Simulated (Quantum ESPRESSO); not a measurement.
**Run report: CaMn₂As₂, band-structure run (part 1 of 3)**

- system: CaMn₂As₂ (P-3m1, 5 atoms in the cell)
- method: Kohn-Sham DFT of a periodic cell, PBEsol, GBRV 1.5 PBEsol, spin-polarised (Quantum ESPRESSO 7.5)

The structure derives from a Materials Project entry.

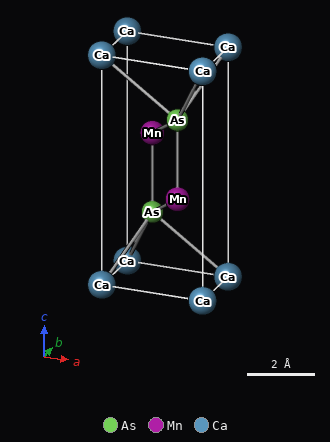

The structure as given in the input (ball-and-stick view of the cell of the calculation, seen at an oblique angle). An atom can appear more than once, as a periodic image. Near neighbours in the periodic cell (some may lie outside the picture): As has 3 Ca at 2.99 Å and 4 Mn at 2.41 to 2.44 Å; Mn has 4 As at 2.41 to 2.44 Å; Ca has 6 As at 2.99 Å.

Input file
```
&CONTROL
  calculation = 'scf'
  prefix = 'pwscf'
  outdir = './tmp'
  pseudo_dir = './pseudo'
  tprnfor = .true.
  tstress = .true.
  disk_io = 'low'
/
&SYSTEM
  ibrav = 0
  celldm(1) = 8
  nat = 5
  ntyp = 3
  ecutwfc = 45
  ecutrho = 360
  nbnd = 37
  occupations = 'smearing'
  smearing = 'fd'
  degauss = 0.00367493
  nspin = 2
  starting_magnetization(1) = 0
  starting_magnetization(2) = 0.2667
  starting_magnetization(3) = 0
/
&ELECTRONS
  conv_thr = 1d-09
  electron_maxstep = 120
  mixing_beta = 0.3
/
ATOMIC_SPECIES
As    74.9216 as_pbesol_v1.uspp.F.UPF
Mn    54.9380 mn_pbesol_v1.5.uspp.F.UPF
Ca    40.0780 ca_pbesol_v1.uspp.F.UPF
CELL_PARAMETERS alat
  0.9449428353769   0.0000000000000   0.0000000000000
 -0.4724714177002   0.8183445005569   0.0000000000000
  0.0000000000000   0.0000000000000   1.6524556556542
ATOMIC_POSITIONS crystal
As     0.3333333333    0.6666666667    0.2709010000
As     0.6666666667    0.3333333333    0.7290990000
Mn     0.6666666667    0.3333333333    0.3841310000
Mn     0.3333333333    0.6666666667    0.6158690000
Ca     0.0000000000    0.0000000000    0.0000000000
K_POINTS automatic
8 8 4 0 0 0
```

File bands.in
```
&CONTROL
  calculation = 'bands'
  prefix = 'pwscf'
  outdir = './tmp'
  pseudo_dir = './pseudo'
  disk_io = 'low'
  verbosity = 'high'
/
&SYSTEM
  ibrav = 0
  celldm(1) = 8
  nat = 5
  ntyp = 3
  ecutwfc = 45
  ecutrho = 360
  nbnd = 37
  occupations = 'smearing'
  smearing = 'fd'
  degauss = 0.00367493
  nspin = 2
  starting_magnetization(1) = 0
  starting_magnetization(2) = 0.2667
  starting_magnetization(3) = 0
/
&ELECTRONS
  conv_thr = 1d-08
  electron_maxstep = 120
  mixing_beta = 0.3
  diago_full_acc = .true.
  startingwfc = 'random'
/
ATOMIC_SPECIES
As    74.9216 as_pbesol_v1.uspp.F.UPF
Mn    54.9380 mn_pbesol_v1.5.uspp.F.UPF
Ca    40.0780 ca_pbesol_v1.uspp.F.UPF
CELL_PARAMETERS alat
  0.9449428353769   0.0000000000000   0.0000000000000
 -0.4724714177002   0.8183445005569   0.0000000000000
  0.0000000000000   0.0000000000000   1.6524556556542
ATOMIC_POSITIONS crystal
As     0.3333333333    0.6666666667    0.2709010000
As     0.6666666667    0.3333333333    0.7290990000
Mn     0.6666666667    0.3333333333    0.3841310000
Mn     0.3333333333    0.6666666667    0.6158690000
Ca     0.0000000000    0.0000000000    0.0000000000
K_POINTS crystal
60
 0.0000000000  0.0000000000  0.0000000000 1
 0.0625000000  0.0000000000  0.0000000000 1
 0.1250000000  0.0000000000  0.0000000000 1
 0.1875000000  0.0000000000  0.0000000000 1
 0.2500000000  0.0000000000  0.0000000000 1
 0.3125000000  0.0000000000  0.0000000000 1
 0.3750000000  0.0000000000  0.0000000000 1
 0.4375000000  0.0000000000  0.0000000000 1
 0.5000000000  0.0000000000  0.0000000000 1
 0.4583333333  0.0833333333  0.0000000000 1
 0.4166666667  0.1666666667  0.0000000000 1
 0.3750000000  0.2500000000  0.0000000000 1
 0.3333333333  0.3333333333  0.0000000000 1
 0.2962962963  0.2962962963  0.0000000000 1
 0.2592592593  0.2592592593  0.0000000000 1
 0.2222222222  0.2222222222  0.0000000000 1
 0.1851851852  0.1851851852  0.0000000000 1
 0.1481481481  0.1481481481  0.0000000000 1
 0.1111111111  0.1111111111  0.0000000000 1
 0.0740740741  0.0740740741  0.0000000000 1
 0.0370370370  0.0370370370  0.0000000000 1
 0.0000000000  0.0000000000  0.0000000000 1
 0.0000000000  0.0000000000  0.1250000000 1
 0.0000000000  0.0000000000  0.2500000000 1
 0.0000000000  0.0000000000  0.3750000000 1
 0.0000000000  0.0000000000  0.5000000000 1
 0.0625000000  0.0000000000  0.5000000000 1
 0.1250000000  0.0000000000  0.5000000000 1
 0.1875000000  0.0000000000  0.5000000000 1
 0.2500000000  0.0000000000  0.5000000000 1
 0.3125000000  0.0000000000  0.5000000000 1
 0.3750000000  0.0000000000  0.5000000000 1
 0.4375000000  0.0000000000  0.5000000000 1
 0.5000000000  0.0000000000  0.5000000000 1
 0.4666666667  0.0666666667  0.5000000000 1
 0.4333333333  0.1333333333  0.5000000000 1
 0.4000000000  0.2000000000  0.5000000000 1
 0.3666666667  0.2666666667  0.5000000000 1
 0.3333333333  0.3333333333  0.5000000000 1
 0.3030303030  0.3030303030  0.5000000000 1
 0.2727272727  0.2727272727  0.5000000000 1
 0.2424242424  0.2424242424  0.5000000000 1
 0.2121212121  0.2121212121  0.5000000000 1
 0.1818181818  0.1818181818  0.5000000000 1
 0.1515151515  0.1515151515  0.5000000000 1
 0.1212121212  0.1212121212  0.5000000000 1
 0.0909090909  0.0909090909  0.5000000000 1
 0.0606060606  0.0606060606  0.5000000000 1
 0.0303030303  0.0303030303  0.5000000000 1
 0.0000000000  0.0000000000  0.5000000000 1
 0.5000000000  0.0000000000  0.5000000000 1
 0.5000000000  0.0000000000  0.3750000000 1
 0.5000000000  0.0000000000  0.2500000000 1
 0.5000000000  0.0000000000  0.1250000000 1
 0.5000000000  0.0000000000  0.0000000000 1
 0.3333333333  0.3333333333  0.0000000000 1
 0.3333333333  0.3333333333  0.1250000000 1
 0.3333333333  0.3333333333  0.2500000000 1
 0.3333333333  0.3333333333  0.3750000000 1
 0.3333333333  0.3333333333  0.5000000000 1
```

Command:
```bash
OMP_NUM_THREADS=1 mpirun -n 2 pw.x -nk 2 -in pw.in > pw.out
OMP_NUM_THREADS=1 mpirun -n 2 pw.x -nk 2 -in bands.in > bands.out
```

What the program printed
```
This program is part of the open-source Quantum ESPRESSO suite
     for quantum simulation of materials; please cite
         "P. Giannozzi et al., J. Phys.:Condens. Matter 21 395502 (2009);
         "P. Giannozzi et al., J. Phys.:Condens. Matter 29 465901 (2017);
         "P. Giannozzi et al., J. Chem. Phys. 152 154105 (2020);
          URL
     in publications or presentations arising from this work. More details at

     Message from routine setup:
     using ibrav=0 with symmetry is DISCOURAGED, use correct ibrav instead

     K-points division:     npool     =       2
     Subspace diagonalization in iterative solution of the eigenvalue problem:
     a serial algorithm will be used

     G-vector sticks info
     --------------------
     sticks:   dense  smooth     PW     G-vecs:    dense   smooth      PW
     Sum        1417     703    211                75379    26655    4261

     Using Slab Decomposition

     bravais-lattice index     =            0
     lattice parameter (alat)  =       8.0000  a.u.
     unit-cell volume          =     654.2466 (a.u.)^3
     number of atoms/cell      =            5
     number of atomic types    =            3
     number of electrons       =        50.00
     number of Kohn-Sham states=           37
     kinetic-energy cutoff     =      45.0000  Ry
     charge density cutoff     =     360.0000  Ry
     scf convergence threshold =      1.0E-09
     mixing beta               =       0.3000
     number of iterations used =            8  plain     mixing
     Exchange-correlation= SLA  PW   PSX  PSC
                           (   1   4  10   8   0   0   0)

     celldm(1)=   8.000000  celldm(2)=   0.000000  celldm(3)=   0.000000
     celldm(4)=   0.000000  celldm(5)=   0.000000  celldm(6)=   0.000000

     crystal axes: (cart. coord. in units of alat)
               a(1) = (   0.944943   0.000000   0.000000 )
               a(2) = (  -0.472471   0.818345   0.000000 )
               a(3) = (   0.000000   0.000000   1.652456 )

     reciprocal axes: (cart. coord. in units 2 pi/alat)
               b(1) = (  1.058265  0.610990 -0.000000 )
               b(2) = (  0.000000  1.221979  0.000000 )
               b(3) = (  0.000000 -0.000000  0.605160 )

     PseudoPot. # 1 for As read from file:
     as_pbesol_v1.uspp.F.UPF
     Pseudo is Ultrasoft + core correction, Zval =  5.0
     Generated by new atomic code, or converted to UPF format
     Using radial grid of  875 points,  6 beta functions with:
                l(1) =   0
                l(2) =   0
                l(3) =   1
                l(4) =   1
                l(5) =   2
                l(6) =   2
     Q(r) pseudized with  8 coefficients,  rinner =    1.300   1.300   1.300
                                                       1.300   1.300

     PseudoPot. # 2 for Mn read from file:
     mn_pbesol_v1.5.uspp.F.UPF
     Pseudo is Ultrasoft + core correction, Zval = 15.0
     Generated by new atomic code, or converted to UPF format
     Using radial grid of  859 points,  6 beta functions with:
                l(1) =   0
                l(2) =   0
                l(3) =   1
                l(4) =   1
                l(5) =   2
                l(6) =   2
     Q(r) pseudized with  8 coefficients,  rinner =    0.950   0.950   0.950
                                                       0.950   0.950

     PseudoPot. # 3 for Ca read from file:
     ca_pbesol_v1.uspp.F.UPF
     Pseudo is Ultrasoft + core correction, Zval = 10.0
     Generated by new atomic code, or converted to UPF format
     Using radial grid of  845 points,  6 beta functions with:
                l(1) =   0
                l(2) =   0
                l(3) =   1
                l(4) =   1
                l(5) =   2
                l(6) =   2
     Q(r) pseudized with  8 coefficients,  rinner =    1.500   1.500   1.500
                                                       1.500   1.500

     atomic species   valence    mass     pseudopotential
     As                5.00    74.92160     As( 1.00)
     Mn               15.00    54.93800     Mn( 1.00)
     Ca               10.00    40.07800     Ca( 1.00)

     Starting magnetic structure
     atomic species   magnetization
     As              0.000
     Mn              0.267
     Ca              0.000

     12 Sym. Ops., with inversion, found

   Cartesian axes

     site n.     atom                  positions (alat units)
         1        As     tau(   1) = (  -0.0000000   0.5455630   0.4476519  )
         2        As     tau(   2) = (   0.4724714   0.2727815   1.2048038  )
         3        Mn     tau(   3) = (   0.4724714   0.2727815   0.6347594  )
         4        Mn     tau(   4) = (  -0.0000000   0.5455630   1.0176962  )
         5        Ca     tau(   5) = (   0.0000000   0.0000000   0.0000000  )

     number of k points=    35  Fermi-Dirac smearing, width (Ry)=  0.0037
                       cart. coord. in units 2pi/alat
        k(    1) = (   0.0000000   0.0000000   0.0000000), wk =   0.0039062
        k(    2) = (   0.0000000   0.0000000   0.1512900), wk =   0.0078125
        k(    3) = (   0.0000000   0.0000000  -0.3025800), wk =   0.0039062
        k(    4) = (   0.0000000   0.1527474   0.0000000), wk =   0.0234375
        k(    5) = (   0.0000000   0.1527474   0.1512900), wk =   0.0234375
        k(    6) = (   0.0000000   0.1527474  -0.3025800), wk =   0.0234375
        k(    7) = (   0.0000000   0.3054948   0.0000000), wk =   0.0234375
        k(    8) = (   0.0000000   0.3054948   0.1512900), wk =   0.0234375
        k(    9) = (   0.0000000   0.3054948  -0.3025800), wk =   0.0234375
        k(   10) = (   0.0000000   0.4582422   0.0000000), wk =   0.0234375
        k(   11) = (   0.0000000   0.4582422   0.1512900), wk =   0.0234375
        k(   12) = (   0.0000000   0.4582422  -0.3025800), wk =   0.0234375
        k(   13) = (   0.0000000  -0.6109896   0.0000000), wk =   0.0117188
        k(   14) = (   0.0000000  -0.6109896   0.1512900), wk =   0.0234375
        k(   15) = (   0.0000000  -0.6109896  -0.3025800), wk =   0.0117188
        k(   16) = (   0.1322831   0.2291211   0.0000000), wk =   0.0234375
        k(   17) = (   0.1322831   0.2291211   0.1512900), wk =   0.0468750
        k(   18) = (   0.1322831   0.2291211  -0.3025800), wk =   0.0234375
        k(   19) = (   0.1322831   0.3818685   0.0000000), wk =   0.0468750
        k(   20) = (   0.1322831   0.3818685   0.1512900), wk =   0.0468750
        k(   21) = (   0.1322831   0.3818685  -0.3025800), wk =   0.0468750
        k(   22) = (   0.1322831   0.5346159   0.0000000), wk =   0.0468750
        k(   23) = (   0.1322831   0.5346159   0.1512900), wk =   0.0468750
        k(   24) = (   0.1322831   0.5346159  -0.3025800), wk =   0.0468750
        k(   25) = (   0.2645663   0.4582422   0.0000000), wk =   0.0234375
        k(   26) = (   0.2645663   0.4582422   0.1512900), wk =   0.0468750
        k(   27) = (   0.2645663   0.4582422  -0.3025800), wk =   0.0234375
        k(   28) = (   0.2645663   0.6109896   0.0000000), wk =   0.0234375
        k(   29) = (   0.2645663   0.6109896   0.1512900), wk =   0.0468750
        k(   30) = (   0.2645663   0.6109896  -0.3025800), wk =   0.0234375
        k(   31) = (   0.0000000   0.1527474  -0.1512900), wk =   0.0234375
        k(   32) = (   0.0000000   0.3054948  -0.1512900), wk =   0.0234375
        k(   33) = (   0.0000000   0.4582422  -0.1512900), wk =   0.0234375
        k(   34) = (  -0.1322831   0.3818685  -0.1512900), wk =   0.0468750
        k(   35) = (  -0.1322831   0.5346159  -0.1512900), wk =   0.0468750

     Dense  grid:    75379 G-vectors     FFT dimensions: (  45,  45,  80)

     Smooth grid:    26655 G-vectors     FFT dimensions: (  36,  36,  60)

     Check: negative core charge=   -0.000006
     Generating pointlists ...
     new r_m :   0.2351 (alat units)  1.8811 (a.u.) for type    1
     new r_m :   0.2351 (alat units)  1.8811 (a.u.) for type    2
     new r_m :   0.2911 (alat units)  2.3289 (a.u.) for type    3

     Initial potential from superposition of free atoms

     starting charge      48.9942, renormalised to      50.0000
     Starting wfcs are   44 randomized atomic wfcs

     Self-consistent Calculation

     iteration #  1     ecut=    45.00 Ry     beta= 0.30
     Davidson diagonalization with overlap
     ethr =  1.00E-02,  avg # of iterations =  2.7

     total energy              =    -576.84080234 Ry
     estimated scf accuracy    <       1.23387465 Ry

     total magnetization       =     6.09 Bohr mag/cell
     absolute magnetization    =     6.40 Bohr mag/cell

     iteration #  2     ecut=    45.00 Ry     beta= 0.30
     Davidson diagonalization with overlap
     ethr =  2.47E-03,  avg # of iterations =  2.4

     total energy              =    -576.95538840 Ry
     estimated scf accuracy    <       0.91465197 Ry

     total magnetization       =     5.34 Bohr mag/cell
     absolute magnetization    =     6.11 Bohr mag/cell

     iteration #  3     ecut=    45.00 Ry     beta= 0.30
     Davidson diagonalization with overlap
     ethr =  1.83E-03,  avg # of iterations =  1.3

     total energy              =    -577.08955900 Ry
     estimated scf accuracy    <       0.21308783 Ry

     total magnetization       =     6.24 Bohr mag/cell
     absolute magnetization    =     6.69 Bohr mag/cell

     iteration #  4     ecut=    45.00 Ry     beta= 0.30
     Davidson diagonalization with overlap
     ethr =  4.26E-04,  avg # of iterations =  1.5

     total energy              =    -577.12026157 Ry
     estimated scf accuracy    <       0.02299980 Ry

     total magnetization       =     5.80 Bohr mag/cell
     absolute magnetization    =     6.37 Bohr mag/cell

     iteration #  5     ecut=    45.00 Ry     beta= 0.30
     Davidson diagonalization with overlap
     ethr =  4.60E-05,  avg # of iterations =  4.4

     total energy              =    -577.12475767 Ry
     estimated scf accuracy    <       0.00354600 Ry

     total magnetization       =     5.52 Bohr mag/cell
     absolute magnetization    =     6.15 Bohr mag/cell

     iteration #  6     ecut=    45.00 Ry     beta= 0.30
     Davidson diagonalization with overlap
     ethr =  7.09E-06,  avg # of iterations =  3.3

     total energy              =    -577.12545112 Ry
     estimated scf accuracy    <       0.00141931 Ry

     total magnetization       =     5.43 Bohr mag/cell
     absolute magnetization    =     6.07 Bohr mag/cell

     iteration #  7     ecut=    45.00 Ry     beta= 0.30
     Davidson diagonalization with overlap
     ethr =  2.84E-06,  avg # of iterations =  3.5

     total energy              =    -577.12601047 Ry
     estimated scf accuracy    <       0.00036738 Ry

     total magnetization       =     5.30 Bohr mag/cell
     absolute magnetization    =     5.94 Bohr mag/cell

     iteration #  8     ecut=    45.00 Ry     beta= 0.30
     Davidson diagonalization with overlap
     ethr =  7.35E-07,  avg # of iterations =  2.7

     total energy              =    -577.12618768 Ry
     estimated scf accuracy    <       0.00010176 Ry

     total magnetization       =     5.24 Bohr mag/cell
     absolute magnetization    =     5.87 Bohr mag/cell

     iteration #  9     ecut=    45.00 Ry     beta= 0.30
     Davidson diagonalization with overlap
     ethr =  2.04E-07,  avg # of iterations =  2.7

     total energy              =    -577.12624280 Ry
     estimated scf accuracy    <       0.00000879 Ry

     total magnetization       =     5.19 Bohr mag/cell
     absolute magnetization    =     5.81 Bohr mag/cell

     iteration # 10     ecut=    45.00 Ry     beta= 0.30
     Davidson diagonalization with overlap
     ethr =  1.76E-08,  avg # of iterations =  4.5

     total energy              =    -577.12624959 Ry
     estimated scf accuracy    <       0.00000408 Ry

     total magnetization       =     5.20 Bohr mag/cell
     absolute magnetization    =     5.82 Bohr mag/cell

     iteration # 11     ecut=    45.00 Ry     beta= 0.30
     Davidson diagonalization with overlap
     ethr =  8.15E-09,  avg # of iterations =  2.9

     total energy              =    -577.12625519 Ry
     estimated scf accuracy    <       0.00000037 Ry

     total magnetization       =     5.19 Bohr mag/cell
     absolute magnetization    =     5.80 Bohr mag/cell

     iteration # 12     ecut=    45.00 Ry     beta= 0.30
     Davidson diagonalization with overlap
     ethr =  7.50E-10,  avg # of iterations =  4.1

     total energy              =    -577.12625551 Ry
     estimated scf accuracy    <       0.00000015 Ry

     total magnetization       =     5.18 Bohr mag/cell
     absolute magnetization    =     5.80 Bohr mag/cell
```

The PBEsol band structure behind this (5 atoms in its input) took 7.3 min on 2 MPI ranks of Arm Neoverse V1. The host was shared with other jobs, which can slow a run.
